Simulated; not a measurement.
# Formation energy and levels of the substitutional impurity Sc_Ga in GaN (P6_3mc)

Wanted: the transition levels of a substitutional impurity in GaN (P6_3mc), from a cell of 72 host atoms with 1 Ga taken out and 1 Sc put in.

Program: an electronic-structure code. Level of theory: place-levels on r2SCAN runs: charge-transition levels and formation energies with image-charge correction and potential alignment at the atomic sites; PAW set soft_1. Results are calculated unless marked as measured.

**What experiment says.**

“On the origin of Blue Luminescence in Mg doped GaN” (2017, arxiv:1708.04036) quotes from earlier work for GaN, wurtzite (literature experimental value, sample not described, 2 K): band gap (band gap at 2 K) 3.51 eV [Literature value quoted for comparison without method or sample details; may be an …].

Report form: the programs' logs are mostly left out.

## (1) Starting point

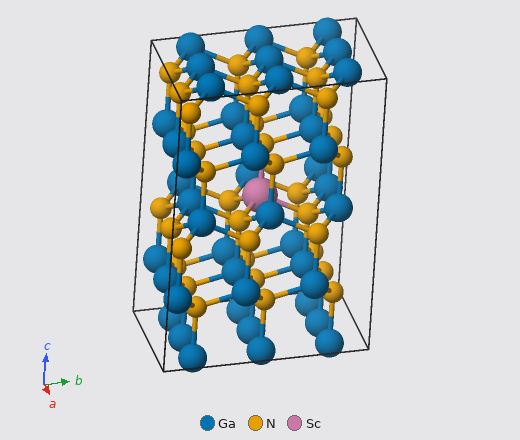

Start, viewed slightly off an axis; gallium blue, nitrogen orange, scandium pink. Some periodic images of atoms are drawn too.

The cell holds 72 atoms: 35 Ga, 36 N and 1 Sc. Cell: a = 9.550 Å, b = 9.550 Å, c = 10.368 Å, α = 90.0°, β = 90.0°, γ = 120.0°. It derives from GaN (space group P6_3mc). Nearest the centre at fractional (0.444, 0.556, 0.500): Sc34 at 0.00 Å, N11 at 1.95 Å, N43 at 1.95 Å, N35 at 1.95 Å, N40 at 1.95 Å, Ga9 at 3.18 Å, Ga13 at 3.18 Å, Ga41 at 3.18 Å.

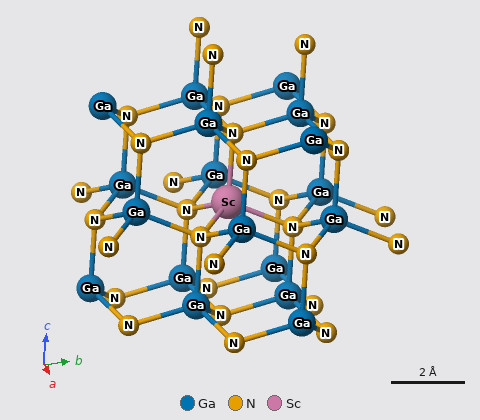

The atoms within 5 Å of the centre.

Screening for the image-charge correction: ε∞ = (5.83, 5.83, 6.02), ε0 = (10.10, 10.10, 11.19), computed on the host (DFPT, PBEsol, on the r2SCAN cell), and a cell off the functional's own equilibrium shifts the ionic part.

The cell's shortest repeat is 9.5 Å.

## (2) Charge states

Levels follow from differences of total energies between charge states, each relaxed by itself.

Each atom starts 0.05 Å or so off its site in a random direction: a symmetric start keeps its symmetry, and would miss off-centre moves and Jahn–Teller distortions. Forces are taken at one point at (¼, ¼, ¼). The cell holds 1 electron more than the neutral one, with a uniform background that keeps it neutral on the whole. The electron count is odd, so at least one spin is unpaired; this run locks the moment at 1 μB.

The sampling was tested on the host first: at the k-points planned (1x1x1 shifted 0.25 0.25 0.25) its energy lies -0.023 eV an atom from the dense-mesh value, a large miss, so this sampling is coarse for the host.

One of the inputs; charge, spin and start change from state to state.

qm1_M1.relax/input.yaml

```yaml
crystal:
  lattice:
    - [9.54981763, 0.0, 0.0]
    - [-4.77490882, 8.27038467, 0.0]
    - [0.0, 0.0, 10.36766323]
  atoms:
    - { symbol: Ga, position: [0.22222222, 0.11111111, 0.24955312] }
    - { symbol: Ga, position: [0.11111111, 0.22222222, 0.49955312] }
    - { symbol: "N", position: [0.22222222, 0.11111111, 0.43794688] }
    - { symbol: "N", position: [0.11111111, 0.22222222, 0.18794688] }
    - { symbol: Ga, position: [0.22222222, 0.11111111, 0.74955312] }
    - { symbol: Ga, position: [0.11111111, 0.22222222, 0.99955312] }
    - { symbol: "N", position: [0.22222222, 0.11111111, 0.93794688] }
    - { symbol: "N", position: [0.11111111, 0.22222222, 0.68794688] }
    - { symbol: Ga, position: [0.22222222, 0.44444444, 0.24955312] }
    - { symbol: Ga, position: [0.11111111, 0.55555556, 0.49955312] }
    - { symbol: "N", position: [0.22222222, 0.44444444, 0.43794688] }
    - { symbol: "N", position: [0.11111111, 0.55555556, 0.18794688] }
    - { symbol: Ga, position: [0.22222222, 0.44444444, 0.74955312] }
    - { symbol: Ga, position: [0.11111111, 0.55555556, 0.99955312] }
    - { symbol: "N", position: [0.22222222, 0.44444444, 0.93794688] }
    - { symbol: "N", position: [0.11111111, 0.55555556, 0.68794688] }
    - { symbol: Ga, position: [0.22222222, 0.77777778, 0.24955312] }
    - { symbol: Ga, position: [0.11111111, 0.88888889, 0.49955312] }
    - { symbol: "N", position: [0.22222222, 0.77777778, 0.43794688] }
    - { symbol: "N", position: [0.11111111, 0.88888889, 0.18794688] }
    - { symbol: Ga, position: [0.22222222, 0.77777778, 0.74955312] }
    - { symbol: Ga, position: [0.11111111, 0.88888889, 0.99955312] }
    - { symbol: "N", position: [0.22222222, 0.77777778, 0.93794688] }
    - { symbol: "N", position: [0.11111111, 0.88888889, 0.68794688] }
    - { symbol: Ga, position: [0.55555556, 0.11111111, 0.24955312] }
    - { symbol: Ga, position: [0.44444444, 0.22222222, 0.49955312] }
    - { symbol: "N", position: [0.55555556, 0.11111111, 0.43794688] }
    - { symbol: "N", position: [0.44444444, 0.22222222, 0.18794688] }
    - { symbol: Ga, position: [0.55555556, 0.11111111, 0.74955312] }
    - { symbol: Ga, position: [0.44444444, 0.22222222, 0.99955312] }
    - { symbol: "N", position: [0.55555556, 0.11111111, 0.93794688] }
    - { symbol: "N", position: [0.44444444, 0.22222222, 0.68794688] }
    - { symbol: Ga, position: [0.55555556, 0.44444444, 0.24955312] }
    - { symbol: Sc, position: [0.44444444, 0.55555556, 0.49955312], spin: 1.0 }
    - { symbol: "N", position: [0.55555556, 0.44444444, 0.43794688] }
    - { symbol: "N", position: [0.44444444, 0.55555556, 0.18794688] }
    - { symbol: Ga, position: [0.55555556, 0.44444444, 0.74955312] }
    - { symbol: Ga, position: [0.44444444, 0.55555556, 0.99955312] }
    - { symbol: "N", position: [0.55555556, 0.44444444, 0.93794688] }
    - { symbol: "N", position: [0.44444444, 0.55555556, 0.68794688] }
    - { symbol: Ga, position: [0.55555556, 0.77777778, 0.24955312] }
    - { symbol: Ga, position: [0.44444444, 0.88888889, 0.49955312] }
    - { symbol: "N", position: [0.55555556, 0.77777778, 0.43794688] }
    - { symbol: "N", position: [0.44444444, 0.88888889, 0.18794688] }
    - { symbol: Ga, position: [0.55555556, 0.77777778, 0.74955312] }
    - { symbol: Ga, position: [0.44444444, 0.88888889, 0.99955312] }
    - { symbol: "N", position: [0.55555556, 0.77777778, 0.93794688] }
    - { symbol: "N", position: [0.44444444, 0.88888889, 0.68794688] }
    - { symbol: Ga, position: [0.88888889, 0.11111111, 0.24955312] }
    - { symbol: Ga, position: [0.77777778, 0.22222222, 0.49955312] }
    - { symbol: "N", position: [0.88888889, 0.11111111, 0.43794688] }
    - { symbol: "N", position: [0.77777778, 0.22222222, 0.18794688] }
    - { symbol: Ga, position: [0.88888889, 0.11111111, 0.74955312] }
    - { symbol: Ga, position: [0.77777778, 0.22222222, 0.99955312] }
    - { symbol: "N", position: [0.88888889, 0.11111111, 0.93794688] }
    - { symbol: "N", position: [0.77777778, 0.22222222, 0.68794688] }
    - { symbol: Ga, position: [0.88888889, 0.44444444, 0.24955312] }
    - { symbol: Ga, position: [0.77777778, 0.55555556, 0.49955312] }
    - { symbol: "N", position: [0.88888889, 0.44444444, 0.43794688] }
    - { symbol: "N", position: [0.77777778, 0.55555556, 0.18794688] }
    - { symbol: Ga, position: [0.88888889, 0.44444444, 0.74955312] }
    - { symbol: Ga, position: [0.77777778, 0.55555556, 0.99955312] }
    - { symbol: "N", position: [0.88888889, 0.44444444, 0.93794688] }
    - { symbol: "N", position: [0.77777778, 0.55555556, 0.68794688] }
    - { symbol: Ga, position: [0.88888889, 0.77777778, 0.24955312] }
    - { symbol: Ga, position: [0.77777778, 0.88888889, 0.49955312] }
    - { symbol: "N", position: [0.88888889, 0.77777778, 0.43794688] }
    - { symbol: "N", position: [0.77777778, 0.88888889, 0.18794688] }
    - { symbol: Ga, position: [0.88888889, 0.77777778, 0.74955312] }
    - { symbol: Ga, position: [0.77777778, 0.88888889, 0.99955312] }
    - { symbol: "N", position: [0.88888889, 0.77777778, 0.93794688] }
    - { symbol: "N", position: [0.77777778, 0.88888889, 0.68794688] }
  host:
    repeats: [3, 3, 2]
    atoms:
      - { symbol: Ga, position: [0.66666667, 0.33333333, 0.49910624] }
      - { symbol: Ga, position: [0.33333333, 0.66666667, 0.99910624] }
      - { symbol: "N", position: [0.66666667, 0.33333333, 0.87589376] }
      - { symbol: "N", position: [0.33333333, 0.66666667, 0.37589376] }
total_charge: -1
basis:
  ecutwfc: 500
  xc_grid: 2
hamiltonian:
  xc: r2scan
  pseudopotentials: { kind: paw, paw: { folder: soft_1 } }
kpoints:
  mp_grid: { grid: [1, 1, 1], shift: [0.25, 0.25, 0.25] }
magnetization:
  spin_polarized: true
  initial_magnetization: 1
  spin_locking: { lock_magnetization: hard }
scf:
  occupations: { method: fixed }
  max_iter: 80
output:
  forces: true
  charged_corrections:
    epsilon: [5.83, 5.83, 6.02]
    static_epsilon: [10.1, 10.1, 11.19]
    defect_position: [0.444444, 0.555556, 0.499553]
relax:
  f_tol: 0.02
  max_steps: 80
  random_displacement: { amplitude: 0.05, seed: 3689 }
checkpoint:
  write: "../qm1_M1.relax.run"
  compress: false
  write_wavefunctions: true
  write_every: 100000
```

Command:

```sh
$ dft run input.yaml --threads 4 --pin off --max-ram 15073MiB --backend cpu --events-out ev --progress --plain --runs-dir out
```

Defect states can disperse in a cell of this size, so the energy is taken again at a 2×2×2 shifted mesh, on the relaxed structure.

The run of this state that the levels use, under r2SCAN:

qm1_M1.point/input.yaml

```yaml
crystal:
  checkpoint: "../qm1_M1.relax.run"
  host: checkpoint
total_charge: -1
basis:
  ecutwfc: 500
  xc_grid: 2
hamiltonian:
  xc: r2scan
  pseudopotentials: { kind: paw, paw: { folder: soft_1 } }
kpoints:
  mp_grid: { grid: [2, 2, 2], shift: [0.5, 0.5, 0.5] }
magnetization:
  spin_polarized: true
  initial_magnetization: 1
  spin_locking: { lock_magnetization: hard }
scf:
  occupations: { method: fermi_dirac, width: 0.01 }
  max_iter: 80
output:
  forces: true
  eigenvalues: true
  charged_corrections:
    epsilon: [5.83, 5.83, 6.02]
    static_epsilon: [10.1, 10.1, 11.19]
    defect_position: [0.444444, 0.555556, 0.499553]
  eigenstates: { localisation: true }
  populations: true
  efg: {}
  band_densities: [{ bands: [v1, v1] }, { bands: [c1, c1] }]
  write_density: true
  write_potential: true
  volumetric_format: npy
checkpoint:
  read: "../qm1_M1.relax.run"
  write: "../qm1_M1.point.run"
  compress: false
  write_wavefunctions: false
  write_every: 100000
```

Relaxations under r2SCAN at one point at (¼, ¼, ¼); times on 4 threads of Arm Neoverse V1, shared host:

```
charge  moment (μB)  occupations    outcome  steps  largest displacement against the far atoms (Å)     time
    −1            1        fixed  converged      5                                            0.11  8.2 min
     0            0        fixed  converged      7                                            0.11  4.3 min
```

Single points under r2SCAN at a 2×2×2 shifted mesh; times on 4 threads of Arm Neoverse V1, shared host:

```
charge  moment (μB)  occupations    outcome     time
    −1            1  fermi-dirac  converged  8.3 min
     0            0  fermi-dirac  converged  3.5 min
```

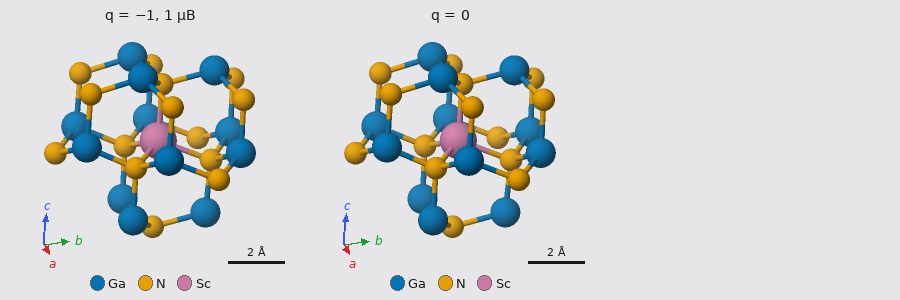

The structures near the centre after relaxation with r2SCAN, by charge.

Distances (Å) from Sc34 to the nearest atoms after relaxation with r2SCAN:

```
charge  moment (μB)      1.      2.      3.      4.      5.       6.
    −1            1  N 2.05  N 2.05  N 2.05  N 2.06  N 3.17  Ga 3.18
     0            0  N 2.04  N 2.05  N 2.05  N 2.07  N 3.18  Ga 3.19
```

## (3) Placing the levels, r2SCAN

A charged cell interacts with its images and the background, and its potential has another zero than the host's. place-levels removes the first by a point-charge model, screened by the static dielectric constant since the ions have relaxed around the charge, and the second by comparing potentials at atoms far from the defect.

The host is a run of the defect-free crystal in the same cutoffs, grids and k-points, so that basis and sampling errors cancel in part in the differences. The host is run in a cell of 4 atoms on a matching mesh. Its band edges are searched through the zone by a band path, so the gap is smaller than, or equal to, that on the mesh. Chemical potentials are energies per atom of Ga (alpha-Ga (Cmce)) and Sc (hcp), run with the same functional and cutoff.

levels.point.yaml

```yaml
host:
  run: host.point.run
states: [qm1_M1.point.run, q0.point.run]
geometry_from:
  qm1_M1.point.run: qm1_M1.relax.run
  q0.point.run: q0.relax.run
  host.point.run: host.relax.run
chemical_potentials:
  Ga:
    energy: -3790.270342
    dataset: <sha256 of the dataset>
  Sc:
    energy: -2140.560492
    dataset: <sha256 of the dataset>
epsilon: [5.83, 5.83, 6.02]
static_epsilon: [10.1, 10.1, 11.19]
vertical:
  - { from: qm1_M1.point.run, to: qm1_M1.point_neutral.run }
```

Command:

```sh
$ dft place-levels levels.point.yaml -- --threads 4 --pin off --max-ram 15073MiB
```

Wall time 0.22 s (4 threads of Arm Neoverse V1, shared host).

Levels between the charges placed, in eV above the valence top:

```
        gap (eV)  (0/−1)
r2SCAN      2.35    2.37
```

Corrections by state:

```
charge  moment (μB)  image terms and alignment (eV)  band filling (eV)                                  ε used  over the lowest of its charge, as the program ranks them, band filling apart (eV)
     0          0.0                           0.000                  -                                       -                                                                              0.000
    −1          1.0                           0.055             -1.299  principal values (10.10, 10.10, 11.19)                                                                              0.000
```

The charged structures listed were also run neutral, and place-levels reads from each pair, by the potential or the spins, how wide the charge is by which they differ; that can be the carrier of either run.

```
charge  rms radius (Å)  spread where it is widest against the cell (Å)  wide from (Å)  reading
    −1             6.6                                            4.36           1.80     wide
```

The neutral runs of these pairs need not share the spin of the lowest neutral state, and very wide values only mean spread over the cell.

From the program's caveats on the states, each cut to its opening words:

- charge −1 (1 μB): it parts from the run at its places by a charge that spreads by about 4.4 Å along one vector (1.8 Å or more is wide), by its potential at epsilon [5.83, 5.83, [...]
- charge −1 (1 μB): a band-filling correction moves a carrier to the host's band edge, which changes its energy by -1.299 eV
- charge −1 (1 μB): its moments are held at its close (magnetization.spin_locking), by a field of 0.282 eV a Bohr magneton, and its energy and levels are of the state that this [...]
- charge −1 (1 μB): flagged: stability check not made

The host's formation energy from the elements is -0.653 eV per atom; it sets how far the chemical potentials can move.

Formation energies (eV), Ga-rich (Δμ(Ga) = 0.00 eV, Δμ(N) = -1.31 eV, Δμ(Sc) = 0.00 eV):

```
charge  Fermi level at the valence top  at the conduction bottom
     0                           -1.95                     -1.95
    −1                            0.42                     -1.93
```

Formation energies (eV), N-rich (Δμ(N) = 0.00 eV, Δμ(Ga) = -1.31 eV, Δμ(Sc) = 0.00 eV):

```
charge  Fermi level at the valence top  at the conduction bottom
     0                           -3.25                     -3.25
    −1                           -0.88                     -3.24
```

Charge transition levels, in eV, zero at the valence-band top of the host:

```
       conduction bottom  valence top
Sc_Ga               2.35         0.00
```

```
        level  energy (eV)
Sc_Ga  (0/−1)         2.37
```

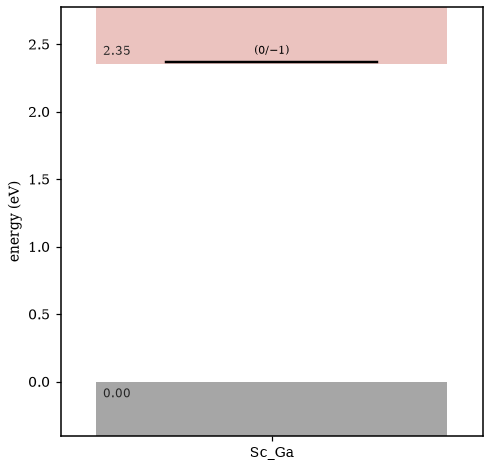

Charge transition levels. Shaded: valence and conduction bands.

## (4) Effect of the sampling

The relaxations' own energies give the levels at their sampling, for comparison.

levels.relax_mesh.yaml

```yaml
host:
  run: host.relax.run
states: [qm1_M1.relax.run, q0.relax.run]
chemical_potentials:
  Ga:
    energy: -3790.270342
    dataset: <sha256 of the dataset>
  Sc:
    energy: -2140.560492
    dataset: <sha256 of the dataset>
```

Command:

```sh
$ dft place-levels levels.relax_mesh.yaml -- --threads 4 --pin off --max-ram 15073MiB
```

Run time: 0.08 s. Hardware: 4 threads.

Levels between neighbouring charges, in eV above the valence top:

```
                        gap (eV)  (0/−1)
one point at (¼, ¼, ¼)      2.36    2.38
  a 2×2×2 shifted mesh      2.35    2.37
```

Going from one point at (¼, ¼, ¼) to a 2×2×2 shifted mesh moves formation energies against the elements by up to 0.13 eV; band-filling terms, which differ between samplings, are in these energies.

## (5) What came out

```yaml
gap_of_the_host: 2.35 eV (r2SCAN)
level_0_minus_1: 2.37 eV above the valence top, past the conduction bottom (3.67 eV above the valence top without the band-filling term)
lowest_of_the_charges_placed_just_above_the_valence_top_0p02_ev: 0
lowest_of_the_charges_placed_just_below_the_conduction_bottom_0p02_ev: 0
lowest_formation_energy_at_mid_gap_of_the_charges_run_ga_rich: -1.95 eV
lowest_formation_energy_at_mid_gap_of_the_charges_run_n_rich: -3.25 eV
```

Of the charges placed (−1 and 0), 0 is the lowest from 0.02 eV above the valence top to 0.02 eV below the conduction bottom, a gap of 2.35 eV. Charges above 0 were not placed, so these runs say nothing of levels that involve them. States placed: 0 at 0 μB; −1 at 1 μB. Other spin states or structures, where not listed, weren't placed. The program finds carriers beyond a band edge of the host and adds a band-filling term at charge −1 (-1.30 eV); steps to such a charge show no bound level, and a defect level inside a band would be read the same way. Sc is taken at its element; compounds, which aren't counted here, bound the chemical potentials and would shift these formation energies. The lowest formation energy (Ga-rich and N-rich) is negative across the gap, so the defect would form by itself: these chemical potentials lie beyond what competing compounds allow, or the host is unstable against it. Going from one point at (¼, ¼, ¼) to a 2×2×2 shifted mesh moves formation energies against the elements by up to 0.13 eV; band-filling terms, which differ between samplings, are in these energies. Limits: r2SCAN makes the gap too small and tends to spread out bound carriers; where a gas molecule sets a chemical potential or the host's formation energy, its binding is uncorrected; force components of up to 0.11 eV/Å remain in a run at the final settings.

Calculation against experiment:

```
                             quantity  measured           r2SCAN
band gap (least gap of the host) (eV)      3.51  2.35 (-1.16 eV)
```

Measured values from arxiv:1708.04036 (2017).

**Verdict.** The band gap is off by -1.16 eV: a clear miss. Local and semilocal functionals usually give gaps below the measured ones. Zero-point and thermal motion shift the measured gap.

[Logs are printed without paths, hosts, clocks, repeated set-up lines and the standing remarks that a program may print on its own settings, such as how far it seeks lower states.]

[Hosts, paths, dates, database ids (printed as entryN), source tags and the programs' standing remarks are cut or masked in the printed files.]

[Where a table of states has a column of steps, it counts the stored structures, which are thinned; the runs took as many ionic steps or more.]

[A defect's name tells the site on which it was built; relaxed atoms can leave that site.]

[For some hosts the program warned that the k-mesh of the response run may be too coarse for force constants and the static dielectric constant; such warnings are not shown here.]
